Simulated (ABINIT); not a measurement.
Geometry relaxation of ZrC (part 1 of 2)

ZrC (2 atoms in the cell), computed with Kohn-Sham DFT of a periodic cell, PBE, PseudoDojo NC SR PBE v0.4.1 standard, no spin polarisation (ABINIT 10.8.3).

The structure derives from an entry of the Crystallography Open Database.

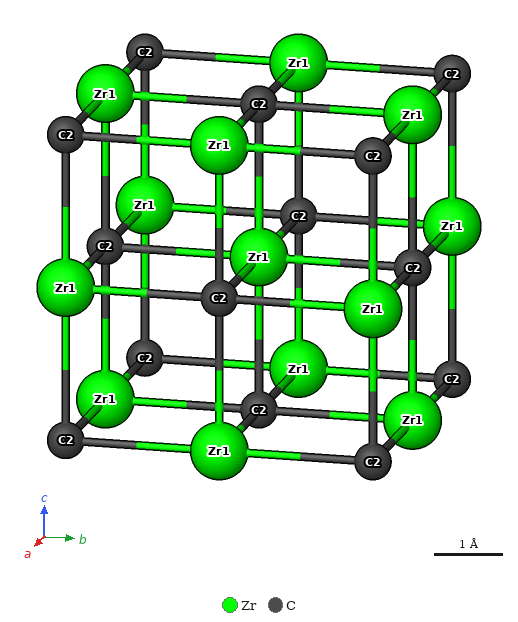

*The structure as given in the input (ball-and-stick view of the cell 4 times as large as that of the calculation, set on its symmetry axes, seen slightly off an axis; atoms are numbered from 1 in the order of the input).*

**The input**
```
pp_dirpath "./"
pseudos "Zr.upf, C.upf"

acell 3*1.0
rprim
     0.0000000000     4.4692022847     4.4692022847
     4.4692022847     0.0000000000     4.4692022847
     4.4692022847     4.4692022847     0.0000000000
ntypat 2
znucl 40 6
natom 2
typat 1 2
chkprim 0
chksymtnons 0
tolsym 1.0e-6
xred
            1/2            1/2            1/2
            0.0            0.0            0.0

ecut 1115.666836 eV
ecutsm 0.5

kptopt 1
ngkpt 8 8 8
nshiftk 1
shiftk 0.0 0.0 0.0

ixc 11

nband 12
occopt 3
tsmear 0.05 eV

nstep 80
tolvrs 1.0e-12

iomode 3
prteig 0
prtebands 0
prtwf 0
prtden 0

ionmov 2
optcell 2
ntime 50
tolmxf 2.0e-5
dilatmx 1.08
```

Command:
```bash
mpirun --bind-to none -np 4 abinit run.abi > log 2>&1
```

**Output**
```
.Version 10.8.3 of ABINIT
 Symmetries : space group Fm -3 m (#225); Bravais cF (face-center cubic)
================================================================================
 Values of the parameters that define the memory need of the present run
     intxc =       0    ionmov =       2      iscf =       7    lmnmax =       6
     lnmax =       6     mgfft =      40  mpssoang =       3    mqgrid =    3001
     natom =       2  nloc_mem =       1    nspden =       1   nspinor =       1
    nsppol =       1      nsym =      48    n1xccc =    2501    ntypat =       2
    occopt =       3   xclevel =       2
       mpw =        2840          nfft =       64000          nkpt =          29
================================================================================
================================================================================

--------------------------------------------------------------------------------
------------- Echo of variables that govern the present computation ------------
--------------------------------------------------------------------------------
 -outvars: echo values of preprocessed input variables --------
            acell      1.0000000000E+00  1.0000000000E+00  1.0000000000E+00 Bohr
              amu      9.12240000E+01  1.20110000E+01
          chkprim           0
      chksymtnons           0
          dilatmx      1.08000000E+00
             ecut      4.10000000E+01 Hartree
           ecutsm      5.00000000E-01 Hartree
           ionmov           2
              ixc          11
         kptrlatt        8    0    0      0    8    0      0    0    8
          kptrlen      5.05632519E+01
            natom           2
            nband          12
            ngfft          40      40      40
             nkpt          29
            nstep          80
             nsym          48
            ntime          50
           ntypat           2
           occopt           3
          optcell           2
           prtden           0
        prtebands           0
           prteig           0
            prtwf           0
            rprim      0.0000000000E+00  4.4692022847E+00  4.4692022847E+00
                       4.4692022847E+00  0.0000000000E+00  4.4692022847E+00
                       4.4692022847E+00  4.4692022847E+00  0.0000000000E+00
          spgroup         225
           tolmxf      2.00000000E-05
           tolsym      1.00000000E-06
           tolvrs      1.00000000E-12
           tsmear      1.83746611E-03 Hartree
            typat      1  2
           xangst      2.3649999984E+00  2.3649999984E+00  2.3649999984E+00
                       0.0000000000E+00  0.0000000000E+00  0.0000000000E+00
            xcart      4.4692022847E+00  4.4692022847E+00  4.4692022847E+00
                       0.0000000000E+00  0.0000000000E+00  0.0000000000E+00
             xred      5.0000000000E-01  5.0000000000E-01  5.0000000000E-01
                       0.0000000000E+00  0.0000000000E+00  0.0000000000E+00
            znucl       40.00000    6.00000

================================================================================

 chkinp: Checking input parameters for consistency.

================================================================================
== DATASET  1 ==================================================================

--- !DatasetInfo
iteration_state: {dtset: 1, }
dimensions: {natom: 2, nkpt: 29, mband: 12, nsppol: 1, nspinor: 1, nspden: 1, mpw: 2840, }
cutoff_energies: {ecut:  41.0, pawecutdg:  -1.0, }
electrons: {nelect:   1.60000000E+01, charge:   0.00000000E+00, occopt:   3.00000000E+00, tsmear:   1.83746611E-03, }
meta: {optdriver: 0, ionmov: 2, optcell: 2, iscf: 7, paral_kgb: 0, }
...

 Exchange-correlation functional for the present dataset will be:
  GGA: Perdew-Burke-Ernzerhof functional - ixc=11
  J.P.Perdew, K.Burke, M.Ernzerhof, PRL 77, 3865 (1996)

 Real(R)+Recip(G) space primitive vectors, cartesian coordinates (Bohr,Bohr^-1):
 R(1)=  0.0000000  4.4692023  4.4692023  G(1)= -0.1118768  0.1118768  0.1118768
 R(2)=  4.4692023  0.0000000  4.4692023  G(2)=  0.1118768 -0.1118768  0.1118768
 R(3)=  4.4692023  4.4692023  0.0000000  G(3)=  0.1118768  0.1118768 -0.1118768
 Unit cell volume ucvol=  1.7853363E+02 bohr^3
 Angles (23,13,12)=  6.00000000E+01  6.00000000E+01  6.00000000E+01 degrees

 getcut: wavevector=  0.0000  0.0000  0.0000  ngfft=  40  40  40
         ecut(hartree)=     47.822   => boxcut(ratio)=   2.03299

--- Pseudopotential description ------------------------------------------------
- pspini: atom type   1  psp file is ./Zr.upf
  40.00000  12.00000  171031                  znucl, zion, pspdat
12 -101130 2 -1 1622                          pspcod,pspxc,lmax,lloc,mmax
     nproj     2     2     2

- pspini: atom type   2  psp file is ./C.upf
   6.00000   4.00000  171031                  znucl, zion, pspdat
12 -101130 1 -1 1248                          pspcod,pspxc,lmax,lloc,mmax
     nproj     2     2     0

   3.69795345E+02                                ecore*ucvol(ha*bohr**3)
--------------------------------------------------------------------------------

================================================================================

=== [ionmov= 2] Broyden-Fletcher-Goldfarb-Shanno method (forces)
================================================================================

--- Iteration: ( 1/50) Internal Cycle: (1/1)
--------------------------------------------------------------------------------

---SELF-CONSISTENT-FIELD CONVERGENCE--------------------------------------------

--- !BeginCycle
iteration_state: {dtset: 1, itime: 1, icycle: 1, }
solver: {iscf: 7, nstep: 80, nline: 4, wfoptalg: 0, }
tolerances: {tolvrs: 1.00E-12, }
...

     iter   Etot(hartree)      deltaE(h)  residm     vres2
 ETOT  1  -56.503446295771    -5.650E+01 8.265E-02 1.234E+03
 ETOT  2  -56.394542833985     1.089E-01 7.808E-02 2.146E+03
 ETOT  3  -56.707339263642    -3.128E-01 2.304E-02 1.870E+00
 ETOT  4  -56.707738599694    -3.993E-04 3.281E-03 8.395E-01
 ETOT  5  -56.707778294484    -3.969E-05 1.051E-03 6.126E-01
 ETOT  6  -56.707873054668    -9.476E-05 6.167E-04 6.106E-02
 ETOT  7  -56.707883421885    -1.037E-05 8.952E-05 1.139E-04
 ETOT  8  -56.707883437614    -1.573E-08 9.174E-05 5.181E-06
 ETOT  9  -56.707883438402    -7.879E-10 8.579E-05 5.485E-07
 ETOT 10  -56.707883438498    -9.607E-11 2.771E-05 3.345E-09
 ETOT 11  -56.707883438498    -4.334E-13 8.418E-05 1.090E-10
 ETOT 12  -56.707883438499    -1.236E-12 2.677E-05 1.118E-12
 ETOT 13  -56.707883438498     1.208E-12 8.054E-05 9.489E-17

 At SCF step   13       vres2   =  9.49E-17 < tolvrs=  1.00E-12 =>converged.

 Cartesian components of stress tensor (hartree/bohr^3)
  sigma(1 1)=  9.41659449E-05  sigma(3 2)=  0.00000000E+00
  sigma(2 2)=  9.41659449E-05  sigma(3 1)=  0.00000000E+00
  sigma(3 3)=  9.41659449E-05  sigma(2 1)=  0.00000000E+00

--- !ResultsGS
iteration_state: {dtset: 1, itime: 1, icycle: 1, }
comment   : Summary of ground state results
lattice_vectors:
- [  0.0000000,   4.4692023,   4.4692023, ]
- [  4.4692023,   0.0000000,   4.4692023, ]
- [  4.4692023,   4.4692023,   0.0000000, ]
lattice_lengths: [   6.32041,    6.32041,    6.32041, ]
lattice_angles: [ 60.000,  60.000,  60.000, ] # degrees, (23, 13, 12)
lattice_volume:   1.7853363E+02
convergence: {deltae:  1.208E-12, res2:  9.489E-17, residm:  8.054E-05, diffor: null, }
etotal    :  -5.67078834E+01
entropy   :   0.00000000E+00
fermie    :   4.07783278E-01
cartesian_stress_tensor: # hartree/bohr^3
- [  9.41659449E-05,   0.00000000E+00,   0.00000000E+00, ]
- [  0.00000000E+00,   9.41659449E-05,   0.00000000E+00, ]
- [  0.00000000E+00,   0.00000000E+00,   9.41659449E-05, ]
pressure_GPa:  -2.7705E+00
xred      :
- [  5.0000E-01,   5.0000E-01,   5.0000E-01, Zr]
- [  0.0000E+00,   0.0000E+00,   0.0000E+00,  C]
cartesian_forces: # hartree/bohr
- [ -0.00000000E+00,  -0.00000000E+00,  -0.00000000E+00, ]
- [ -0.00000000E+00,  -0.00000000E+00,  -0.00000000E+00, ]
force_length_stats: {min:   0.00000000E+00, max:   0.00000000E+00, mean:   0.00000000E+00, }
...

 Integrated electronic density in atomic spheres:
 ------------------------------------------------
 Atom  Sphere_radius  Integrated_density
    1        2.00000          8.36997192
    2        2.00000          3.79914314

---OUTPUT-----------------------------------------------------------------------

 Cartesian coordinates (xcart) [bohr]
  4.46920228470000E+00  4.46920228470000E+00  4.46920228470000E+00
  0.00000000000000E+00  0.00000000000000E+00  0.00000000000000E+00
 Reduced coordinates (xred)
  5.00000000000000E-01  5.00000000000000E-01  5.00000000000000E-01
  0.00000000000000E+00  0.00000000000000E+00  0.00000000000000E+00
 Cartesian forces (fcart) [Ha/bohr]; max,rms= 0.00000E+00 0.00000E+00 (free atoms)
 -0.00000000000000E+00 -0.00000000000000E+00 -0.00000000000000E+00
 -0.00000000000000E+00 -0.00000000000000E+00 -0.00000000000000E+00
 Gradient of E wrt nuclear positions in reduced coordinates (gred)
  0.00000000000000E+00  0.00000000000000E+00  0.00000000000000E+00
  0.00000000000000E+00  0.00000000000000E+00  0.00000000000000E+00
 Scale of Primitive Cell (acell) [bohr]
  1.00000000000000E+00  1.00000000000000E+00  1.00000000000000E+00
 Real space primitive translations (rprimd) [bohr]
  0.00000000000000E+00  4.46920228470000E+00  4.46920228470000E+00
  4.46920228470000E+00  0.00000000000000E+00  4.46920228470000E+00
  4.46920228470000E+00  4.46920228470000E+00  0.00000000000000E+00
 Unitary Cell Volume (ucvol) [Bohr^3]=  1.78533628648057E+02
 Angles (23,13,12)= [degrees]
  6.00000000000000E+01  6.00000000000000E+01  6.00000000000000E+01
 Lengths [Bohr]
  6.32040648401156E+00  6.32040648401156E+00  6.32040648401156E+00
 Stress tensor in cartesian coordinates (strten) [Ha/bohr^3]
  9.41659449103915E-05  0.00000000000000E+00  0.00000000000000E+00
  0.00000000000000E+00  9.41659449103915E-05  0.00000000000000E+00
  0.00000000000000E+00  0.00000000000000E+00  9.41659449103932E-05
 Total energy (etotal) [Ha]= -5.67078834384980E+01

--- Iteration: ( 2/50) Internal Cycle: (1/1)
--------------------------------------------------------------------------------

---SELF-CONSISTENT-FIELD CONVERGENCE--------------------------------------------

--- !BeginCycle
iteration_state: {dtset: 1, itime: 2, icycle: 1, }
solver: {iscf: 7, nstep: 80, nline: 4, wfoptalg: 0, }
tolerances: {tolvrs: 1.00E-12, }
...

     iter   Etot(hartree)      deltaE(h)  residm     vres2
 ETOT  1  -56.707803236088    -5.671E+01 8.329E-05 1.767E+00
 ETOT  2  -56.707833220024    -2.998E-05 5.777E-05 1.005E+00
 ETOT  3  -56.707955619615    -1.224E-04 3.196E-05 1.548E-01
 ETOT  4  -56.707979178956    -2.356E-05 5.376E-05 3.992E-04
 ETOT  5  -56.707979233086    -5.413E-08 2.926E-05 2.817E-06
 ETOT  6  -56.707979233372    -2.862E-10 4.555E-05 1.565E-07
 ETOT  7  -56.707979233396    -2.384E-11 2.472E-05 5.860E-10
 ETOT  8  -56.707979233394     2.437E-12 3.807E-05 2.870E-12
 ETOT  9  -56.707979233394    -6.537E-13 2.071E-05 4.644E-14

 At SCF step    9       vres2   =  4.64E-14 < tolvrs=  1.00E-12 =>converged.

 Cartesian components of stress tensor (hartree/bohr^3)
  sigma(1 1)=  3.23028033E-05  sigma(3 2)=  0.00000000E+00
  sigma(2 2)=  3.23028033E-05  sigma(3 1)=  0.00000000E+00
  sigma(3 3)=  3.23028033E-05  sigma(2 1)=  0.00000000E+00

--- !ResultsGS
iteration_state: {dtset: 1, itime: 2, icycle: 1, }
comment   : Summary of ground state results
lattice_vectors:
- [  0.0000000,   4.4565769,   4.4565769, ]
- [  4.4565769,   0.0000000,   4.4565769, ]
- [  4.4565769,   4.4565769,   0.0000000, ]
lattice_lengths: [   6.30255,    6.30255,    6.30255, ]
lattice_angles: [ 60.000,  60.000,  60.000, ] # degrees, (23, 13, 12)
lattice_volume:   1.7702484E+02
convergence: {deltae: -6.537E-13, res2:  4.644E-14, residm:  2.071E-05, diffor: null, }
etotal    :  -5.67079792E+01
entropy   :   0.00000000E+00
fermie    :   4.11904700E-01
cartesian_stress_tensor: # hartree/bohr^3
- [  3.23028033E-05,   0.00000000E+00,   0.00000000E+00, ]
- [  0.00000000E+00,   3.23028033E-05,   0.00000000E+00, ]
- [  0.00000000E+00,   0.00000000E+00,   3.23028033E-05, ]
pressure_GPa:  -9.5038E-01
xred      :
- [  5.0000E-01,   5.0000E-01,   5.0000E-01, Zr]
- [  0.0000E+00,   0.0000E+00,   0.0000E+00,  C]
cartesian_forces: # hartree/bohr
- [ -0.00000000E+00,  -0.00000000E+00,  -0.00000000E+00, ]
- [ -0.00000000E+00,  -0.00000000E+00,  -0.00000000E+00, ]
force_length_stats: {min:   0.00000000E+00, max:   0.00000000E+00, mean:   0.00000000E+00, }
...

 Integrated electronic density in atomic spheres:
 ------------------------------------------------
 Atom  Sphere_radius  Integrated_density
    1        2.00000          8.37372566
    2        2.00000          3.80905122

---OUTPUT-----------------------------------------------------------------------
```
